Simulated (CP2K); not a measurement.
System: BePd, space group Pm-3m (No. 221).

The given structure:
```
Pd Be
1.0
     2.81300    0.00000    0.00000
     0.00000    2.81300    0.00000
     0.00000    0.00000    2.81300
Pd Be
1 1
Direct
  0.50000 0.50000 0.50000
  0.00000 0.00000 0.00000
```

How it was computed, with CP2K 2026.2: DFT in Gaussian orbitals with a plane-wave density, no spin polarisation; energies at scaled volumes of the given cell, shape and fractions fixed, counted from the fit's minimum, third-order Birch-Murnaghan fit. Level: PBEsol.

- k mesh: 9×9×9
- occupations: Fermi–Dirac
- smearing width: 0.05 eV
- potentials: GTH PBE with UZH TZVP basis
- density cutoff: 11560 eV
- program settings: ngrids 4, basis sets Pd TZVP-MOLOPT-PBE-GTH-q18, basis sets Be TZVP-MOLOPT-PBE-GTH-q4, cutoff ry 850 Ry, rel cutoff ry 60 Ry

Describe the result: the energy against volume. The volume takes the values 10.46, 10.68, 10.91, 11.13, 11.35, 11.57, 11.80 Å³/atom.

A third-order Birch–Murnaghan fit gives V0 = 11.11 Å³/atom, B0 = 188 GPa and B′ = 4.5. The energy is 24.76 meV/atom at volume 10.46 Å³/atom and 22.39 meV/atom at 11.80 Å³/atom; the lowest computed point is at volume 11.13 Å³/atom (0.02 meV/atom), and no other minimum shows.

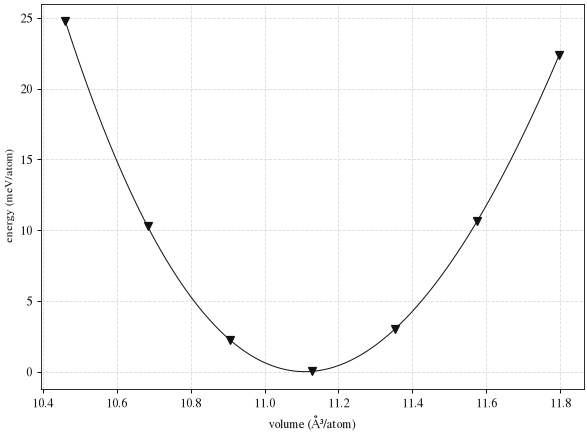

The PBEsol equation of state behind this (2 atoms in its input) took 6.7 min on one thread of Arm Neoverse V2. The host was shared, so the time is rough.
